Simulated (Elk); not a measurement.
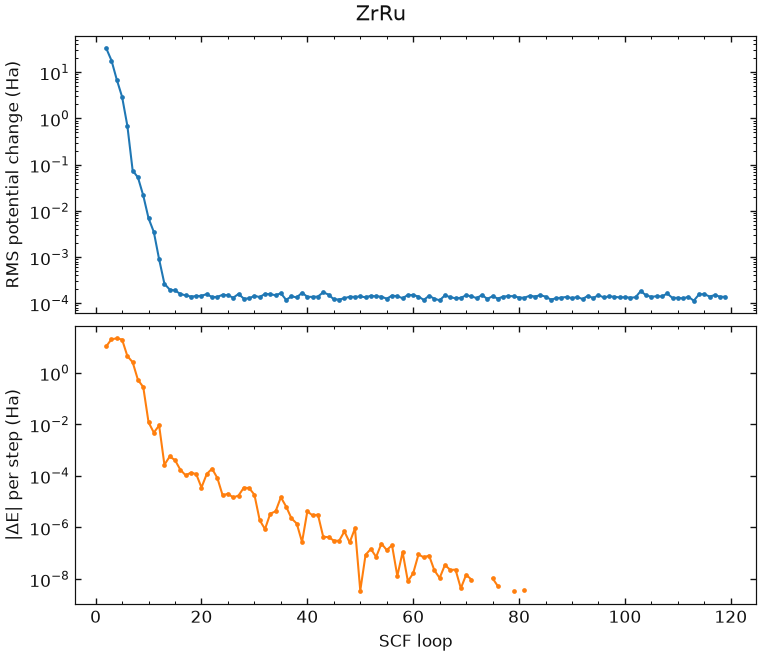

Plot: SCF loops of a calculation: RMS potential change, step-to-step change of the total energy. ZrRu (Pm-3m, 2 atoms in the cell); DFT, PBE, all-electron APW+lo, Dirac cores, scalar-relativistic bands (Elk); R·Gmax 8, smearing of 0.082 eV, 9×9×9 k-mesh. Setting under test: finite nucleus. Energy differences below 3 × 10⁻⁹ Ha aren't drawn. The target for the potential change is 10⁻⁶ Ha, and the program also tests an averaged energy change.

The run gave up at step 120 without converging. The potential change stalls around 10⁻⁴ from about step 13 on. The potential change starts near 30 and ends near 10⁻⁴ Ha.

The Elk run behind this (2 atoms in its input) lasted 2.7 min of wall time on one thread (processor not recorded). The command was `OMP_NUM_THREADS=1 elk`.
